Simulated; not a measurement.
# The substitutional impurity Li_B in BP (F-43m) at charge +1, part 2 of 2

One charge state (+1) of a substitutional impurity in BP (F-43m), run in a cell of 54 host atoms with 1 B taken out and 1 Li put in.

Plane-wave PAW DFT, r2SCAN; relaxation and single points of a defect supercell at fixed charge in a uniform background.

So far: Set-up; Geometry, r2SCAN.

**2. Geometry, r2SCAN (continued)**

Level of this step: plane-wave PAW DFT, r2SCAN; relaxation of all atoms of a defect supercell at fixed charge in a uniform background; PAW set soft_1.

The steps of the relaxation:

| step | energy less that of the first step (eV) | largest force component (eV/Å) |
| --- | --- | --- |
| 1 | 0.0000 | 2.7045 |
| 2 | -2.2263 | 1.5593 |
| 3 | -2.9730 | 0.9197 |
| 4 | -3.1232 | 0.1179 |
| 5 | -3.1263 | 0.0967 |
| 6 | -3.1283 | 0.0211 |
| 7 | -3.1286 | 0.0142 |
| 8 | -3.1287 | 0.0068 |

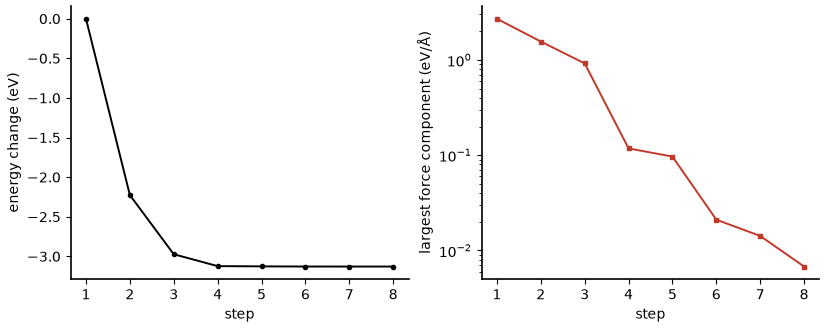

Energy and largest force along the relaxation.

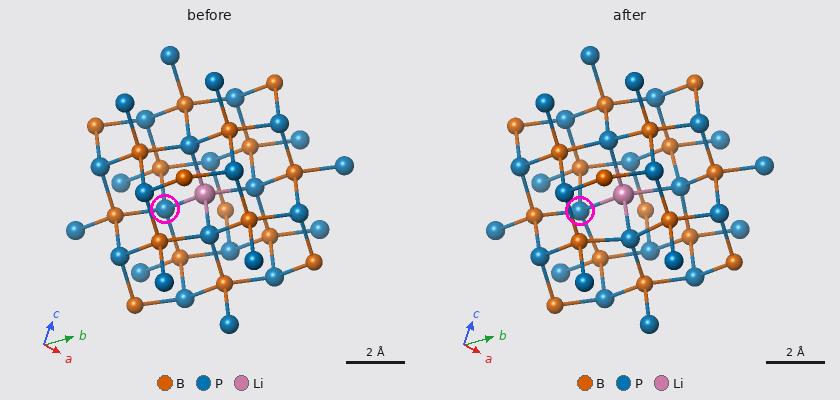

Before and after: the atoms that start within 5 Å of the centre. P22, which moves most, is ringed if it is among them.

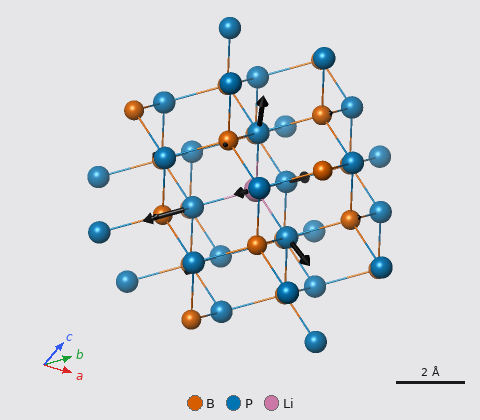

Displacements in the relaxation from the typed sites near the centre, exaggerated, the mean shift taken out; the longest in the cell stands for 0.26 Å.

The atoms that moved most (Å, from the sites as typed, ahead of the random displacement, the mean shift of all atoms taken out):

| atom | dx | dy | dz | length |
| --- | --- | --- | --- | --- |
| P22 | -0.151 | -0.147 | -0.150 | 0.259 |
| P28 | 0.129 | -0.110 | 0.130 | 0.213 |
| P24 | 0.121 | 0.132 | -0.107 | 0.209 |
| P40 | -0.104 | 0.128 | 0.119 | 0.203 |
| Li47 | -0.036 | -0.074 | -0.044 | 0.093 |
| B29 | 0.008 | -0.021 | -0.020 | 0.030 |
| B45 | -0.020 | -0.020 | 0.009 | 0.030 |
| B41 | -0.020 | 0.009 | -0.020 | 0.030 |

The largest force component ends at 0.0068 eV/Å, within the tolerance of 0.02 eV/Å. The energy fell by 3.13 eV, counted from the randomly displaced start.

Neighbours of Li47 at the end:

| atom | distance (Å) |
| --- | --- |
| P22 | 2.135 |
| P28 | 2.183 |
| P24 | 2.212 |
| P40 | 2.217 |
| B29 | 3.154 |
| B45 | 3.160 |
| B41 | 3.181 |
| B35 | 3.196 |
| B51 | 3.202 |
| B25 | 3.205 |
| B9 | 3.217 |
| B37 | 3.239 |
| B5 | 3.244 |

**3. Levels and charges at this geometry**

This run also reports how far each state near the gap is spread, and the spin density at the nuclei.

File qp1_M1.point/input.yaml:

```yaml
crystal:
  checkpoint: "../qp1_M1.relax.run"
  host: checkpoint
total_charge: 1
basis:
  ecutwfc: 500
  xc_grid: 2
hamiltonian:
  xc: r2scan
  pseudopotentials: { kind: paw, paw: { folder: soft_1 } }
kpoints:
  mp_grid: { grid: [2, 2, 2], shift: [0.5, 0.5, 0.5] }
magnetization:
  spin_polarized: true
  initial_magnetization: 1
  spin_locking: { lock_magnetization: hard }
scf:
  occupations: { method: fixed }
  max_iter: 60
output:
  forces: true
  eigenvalues: true
  charged_corrections:
    epsilon: 9.31
    static_epsilon: 9.42
    defect_position: [0.666667, 0.333333, 0.666667]
  eigenstates: { localisation: true }
  populations: true
  efg: {}
checkpoint:
  read: "../qp1_M1.relax.run"
  write: "../qp1_M1.point.run"
  compress: false
  write_wavefunctions: false
  write_every: 100000
```

The run is started by

```console
dft run input.yaml --threads 4 --pin off --max-ram 7536MiB --backend cpu --events-out ev --progress --plain --runs-dir out
```

Numbers of over 12 decimals in the logs are rounded to 6 here.

The log of the run:

```text
[...]
crystal.checkpoint: the structure is that of <dir>, a `relax` run, at its step 8: its result, under r2scan at a charge of 1 e; 54 atoms read, 0 with a starting moment; crystal.structure_sha256 for this input is
[...]
Crystal: 54 atoms, lattice volume = 630.129 Å³
Basis set: ecut = 500 eV, 16049 PW (Γ), exchange–correlation on 144×144×144 points (8 copies of the dense FFT grid, shifted against one another)
Bands: 162, of which v1, the nominal top of the filled ones, is band 108 counted from 1 (107 counted from 0)
Symmetry: 1 space group operations
[...]
k-points: 4 of 8 (time reversal used)
[...]
Stability of the state it starts from, as read at its close in the collinear treatment: not read, because the mixer in use, unlike msr1, does not test its closes by its own steps (another_mixer); its run was given moments
Starting moments: Σ|m| = 1 μB on 54 of 54 sites; this step starts from the density that it was given
[...]
SCF iter   1: F=—  HF=-24804.448728 eV  |F-HF|=—  |Δ(HF+E_count)|=         —  Δρ=3.30e-7 (↑3.30e-7 ↓3.20e-7)  dr2=2.24e-9  dr2_τ=9.64e-12  dr2_m=3.71e-12  M=1.000 μB ∫|m|=1.102 μB  β_m=1.20  ethr=3.31e-12  ⟨swp⟩=3.5  Hψ=3058  notcnv=0
[...]
SCF iter   2: F=-24804.448728 eV  HF=-24804.448728 eV  |F-HF|=6.18e-10  |Δ(HF+E_count)|=  4.51e-10  Δρ=2.45e-7 (↑2.45e-7 ↓2.45e-7)  dr2=1.26e-9  dr2_τ=5.48e-12  dr2_m=4.77e-13  M=1.000 μB ∫|m|=1.102 μB  ethr=1.04e-12  ⟨swp⟩=2.0  Hψ=2188  notcnv=0
SCF 1 converged in 2 iterations: F = -24804.448728 eV  dr2 = 1.26e-9
[...]
this state was not tested for a lower state beside it, because the mixer in use, unlike msr1, does not test its closes by its own steps (another_mixer; see scf.mixing.algorithm and scf.lower_state_search)
SCF converged after 2 iterations
Magnetization: 1.0000 μB (108.0000 up, 107.0000 down)
Absolute magnetization: 1.1041 μB (∫|ρ↑−ρ↓|, with the PAW one-centre terms)
[...]
Per-site moments (μB) at R_I (Å): [(0.000181576, 0.807758), (0.00478091, 0.807710), (-0.000420277, 0.808375), [... 51 left out ...]
Free energy (F): -24804.448728 eV
[...]
Internal energy: -24804.448728 eV  (E = F + TS)
E sigma→0 (E₀):  -24804.448728 eV
Fermi energy:    9.420569 (↑ 9.460424, ↓ 9.235322) eV
[...]
--- Forces (eV/Å), atoms counted from 1 ---
  atom   1  B     -0.00026401    -0.00017037     0.00110118
  atom   2  P     -0.00333998    -0.00158670     0.00215143
  [... 2 atoms left out ...]
  atom   5  B      0.00334876    -0.00369331    -0.00122767
  [... 3 atoms left out ...]
  atom   9  B      0.00255221    -0.00072797    -0.00349705
  [... 12 atoms left out ...]
  atom  22  P      0.00654538     0.00674120     0.00363356
  [... 1 atom left out ...]
  atom  24  P     -0.00375148    -0.00542726     0.00297215
  atom  25  B      0.00184912     0.00380740    -0.00214432
  [... 2 atoms left out ...]
  atom  28  P      0.00473729    -0.00342371     0.00304707
  [... 8 atoms left out ...]
  atom  37  B      0.00005770     0.00168943    -0.00124168
  [... 2 atoms left out ...]
  atom  40  P     -0.00302962     0.00335588     0.00135124
  [... 6 atoms left out ...]
  atom  47  Li    -0.00178163    -0.00231375    -0.00342260
  [... 3 atoms left out ...]
  atom  51  B     -0.00203473     0.00322422    -0.00481814
  [... 3 atoms left out ...]
  max |Σ_I F_I| component: 4.02e-3 eV/Å
--- PAW observables at the nuclei: V_zz in 10²¹ V/m², potentials from the cell's mean, atoms counted from 1 ---
  [... 8 lines on atoms farther from the defect left out ...]
  atom   5  B  V_zz =    +0.309967   η = 0.0743   by run symmetry: allowed
            electrostatic potential = -325.644795 V   contact ρ = 485.174602 e/Å³   contact ρ_s (e/Å³): all electrons +0.013283, valence +0.020259
  [... 6 lines on atoms farther from the defect left out ...]
  atom   9  B  V_zz =    +0.411318   η = 0.1702   by run symmetry: allowed
[...]
atom  22  P  V_zz =    -3.007336   η = 0.1079   by run symmetry: allowed
[...]
atom  24  P  V_zz =    -1.497162   η = 0.8095   by run symmetry: allowed
[...]
atom  25  B  V_zz =    +0.411918   η = 0.1828   by run symmetry: allowed
[...]
atom  28  P  V_zz =    -2.114620   η = 0.2398   by run symmetry: allowed
[...]
atom  37  B  V_zz =    +0.302253   η = 0.0824   by run symmetry: allowed
[...]
atom  40  P  V_zz =    -1.486651   η = 0.8051   by run symmetry: allowed
[...]
atom  47  Li V_zz =    -0.109759   η = 0.6805   by run symmetry: allowed
[...]
atom  51  B  V_zz =    +0.265094   η = 0.1713   by run symmetry: allowed
[...]
--- Charged-cell corrections in eV (Makov–Payne, q = +1.000 e, ε = 9.310 of the electrons, 9.420 with the ions) ---
[...]
E_corr1          = +0.260537  (monopole, q²α_M/2εL)
  F Makov-Payne    = n/a  (the rows are of the electrons' constant alone; dft place-levels tells what screens the charge)
[...]
--- Band table (eV; the first three rows and the last of 8) ---
[...]
[... further k-points left out ...]
--- Löwdin populations: 54 sites ---
  site symbol       q [e]    m [muB]
     0      B      3.6271     0.0003
     1      P      4.2564     0.0117
  [... 2 atoms left out ...]
     4      B      3.6178     0.0118
  [... 3 atoms left out ...]
     8      B      3.6125     0.0006
  [... 12 atoms left out ...]
    21      P      4.6440     0.3442
  [... 1 atom left out ...]
    23      P      4.5856     0.0551
    24      B      3.6124     0.0002
  [... 2 atoms left out ...]
    27      P      4.6167     0.1636
  [... 8 atoms left out ...]
    36      B      3.6182     0.0121
  [... 2 atoms left out ...]
    39      P      4.5844     0.0474
  [... 6 atoms left out ...]
    46     Li      2.3605     0.0066
  [... 3 atoms left out ...]
    50      B      3.6172     0.0069
  [... 3 atoms left out ...]
  spilling = 0.008492 (of n_electrons = 215.000000)
```

Wall time 57 s (4 threads of Arm Neoverse V1, shared host); peak memory 2.9 GiB.

States next to the filling edge at the first k-point, on the run's own zero (eigenstates.tsv). The participation number counts the atoms that a state is spread over, of 54; bands count from 0.

| spin | band | energy (eV) | occupation | participation | largest share on | share |
| --- | --- | --- | --- | --- | --- | --- |
| down | 101 | 7.804 | 1.00 | 45.1 | P42 | 0.04 |
| down | 102 | 7.809 | 1.00 | 44.8 | P46 | 0.04 |
| down | 103 | 7.871 | 1.00 | 41.5 | P48 | 0.04 |
| down | 104 | 8.479 | 1.00 | 39.8 | P40 | 0.05 |
| down | 105 | 8.489 | 1.00 | 40.3 | P28 | 0.06 |
| down | 106 | 9.235 | 1.00 | 9.1 | P22 | 0.28 |
| down | 107 | 9.616 | 0.00 | 15.1 | P40 | 0.15 |
| down | 108 | 9.656 | 0.00 | 13.6 | P28 | 0.21 |
| down | 109 | 11.077 | 0.00 | 51.7 | P54 | 0.03 |
| down | 110 | 11.082 | 0.00 | 51.9 | P50 | 0.03 |
| down | 111 | 11.147 | 0.00 | 51.1 | P14 | 0.03 |
| up | 102 | 7.788 | 1.00 | 44.7 | P46 | 0.04 |
| up | 103 | 7.810 | 1.00 | 39.4 | P22 | 0.05 |
| up | 104 | 8.430 | 1.00 | 38.4 | P28 | 0.07 |
| up | 105 | 8.454 | 1.00 | 39.1 | P40 | 0.05 |
| up | 106 | 8.766 | 1.00 | 12.8 | P22 | 0.22 |
| up | 107 | 9.460 | 1.00 | 17.3 | P28 | 0.17 |
| up | 108 | 9.551 | 0.00 | 15.9 | P40 | 0.15 |
| up | 109 | 11.061 | 0.00 | 51.8 | P50 | 0.03 |
| up | 110 | 11.062 | 0.00 | 51.8 | P54 | 0.03 |
| up | 111 | 11.110 | 0.00 | 51.6 | P8 | 0.03 |
| up | 112 | 11.352 | 0.00 | 48.3 | P30 | 0.03 |

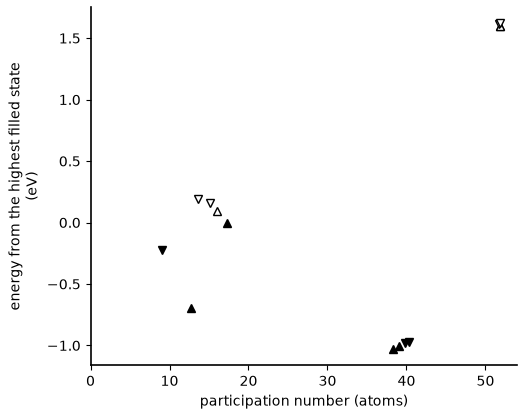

States next to the filling edge at the first k-point: energy against spread. Filled marks are occupied, open marks empty; triangles up and down are the spins.

Löwdin populations of the atoms near the centre, and their excess over far atoms of the same element, which can also hold differences between inequivalent host sites (the log counts sites from 0):

| atom | distance from the centre (Å) | electrons | excess |
| --- | --- | --- | --- |
| Li47 | 0.09 | 2.360 | - |
| P40 | 2.16 | 4.584 | 0.320 |
| P24 | 2.17 | 4.586 | 0.322 |
| P28 | 2.18 | 4.617 | 0.353 |
| P22 | 2.22 | 4.644 | 0.380 |
| B9 | 3.21 | 3.612 | -0.013 |
| B5 | 3.21 | 3.618 | -0.007 |
| B25 | 3.21 | 3.612 | -0.013 |

The largest moments in the atoms' spheres: P22 0.10, Li47 0.05, P28 0.05, P34 0.02, P24 0.02, P20 0.02 μB.

Contact couplings A = (2/3) μ0 ge μB gN μN ρs / (2S h), for each element's most abundant magnetic isotope:

| atom | isotope | distance from the centre (Å) | contact spin density (e/Å³) | A (MHz) |
| --- | --- | --- | --- | --- |
| P22 | 31P | 2.22 | 0.639 | 171.5 |
| P28 | 31P | 2.18 | 0.342 | 91.7 |
| P34 | 31P | 4.94 | 0.155 | 41.5 |
| P20 | 31P | 4.94 | 0.124 | 33.2 |
| P4 | 31P | 4.94 | 0.122 | 32.8 |
| P24 | 31P | 2.17 | 0.110 | 29.6 |
| P40 | 31P | 2.16 | 0.0959 | 25.7 |
| Li47 | 7Li | 0.09 | 0.0786 | 20.2 |
| P16 | 31P | 4.94 | 0.0497 | 13.3 |
| P32 | 31P | 4.94 | 0.0496 | 13.3 |

From the caveats of place-levels on the r2SCAN run of this state at a 2×2×2 shifted mesh, each cut to its opening words:

- charge +1 (1 μB): its alignment with the host at atomic sites is doubtful: the mean over the far sites moves by -0.1252 eV from their farther parts to their nearer, more than [...]
- charge +1 (1 μB): filled levels lie above empty ones at the fixed electron count
- charge +1 (1 μB): flagged: stability check not made

**4. What came out**

| Item | Value |
| --- | --- |
| charge | +1 |
| total moment | 1.00 μB, locked in the input |
| energy gained in the first finished relaxation of this state as set up | 3.13 eV, from the randomly displaced start |
| largest displacement from the ideal sites | 0.26 Å |
| neighbours of Li47 | P 2.13, P 2.18, P 2.21, P 2.22, B 3.15, B 3.16, B 3.18, B 3.20, B 3.20, B 3.21, B 3.22 Å |
| move of Li47 off its site | 0.09 Å |
| states at the filling edge | highest filled above lowest empty |

At charge +1 the cell relaxes by 3.13 eV from its start (a figure that depends in part on that start) in its first finished relaxation; after the last one (r2SCAN) atoms stand up to 0.26 Å from the ideal sites. place-levels (r2SCAN) holds charge +1 at 1 μB (lowest) and 3 μB (0.38 eV over the lowest), and puts (+1/0) at -0.01 eV above the valence top, with a gap of 1.41 eV. The energy fell by 3.129 eV from the randomly displaced start; against the sites as typed, P22 ends farthest off, by 0.26 Å, once the mean shift is taken out. Against a neutral run at the same places, place-levels reads the difference in charge as narrow (1.34 Å where it is widest against the cell, wide from 1.36 Å); the carrier so read can be that of either run. Under r2SCAN at a 2×2×2 shifted mesh, the highest filled level lies above the lowest empty one, over k-points or spin channels, which fixed occupations don't describe. Keep in mind: r2SCAN makes the gap too small and tends to spread out bound carriers.

[Logs are printed without paths, hosts, clocks, repeated set-up lines and the standing remarks that a program may print on its own settings, such as how far it seeks lower states.]

[Hosts, paths, dates, database ids (printed as entryN), source tags and the programs' standing remarks are cut or masked in the printed files.]

[A defect's name tells the site on which it was built; relaxed atoms can leave that site.]

[For some hosts the program warned that the k-mesh of the response run may be too coarse for force constants and the static dielectric constant; such warnings are not shown here.]
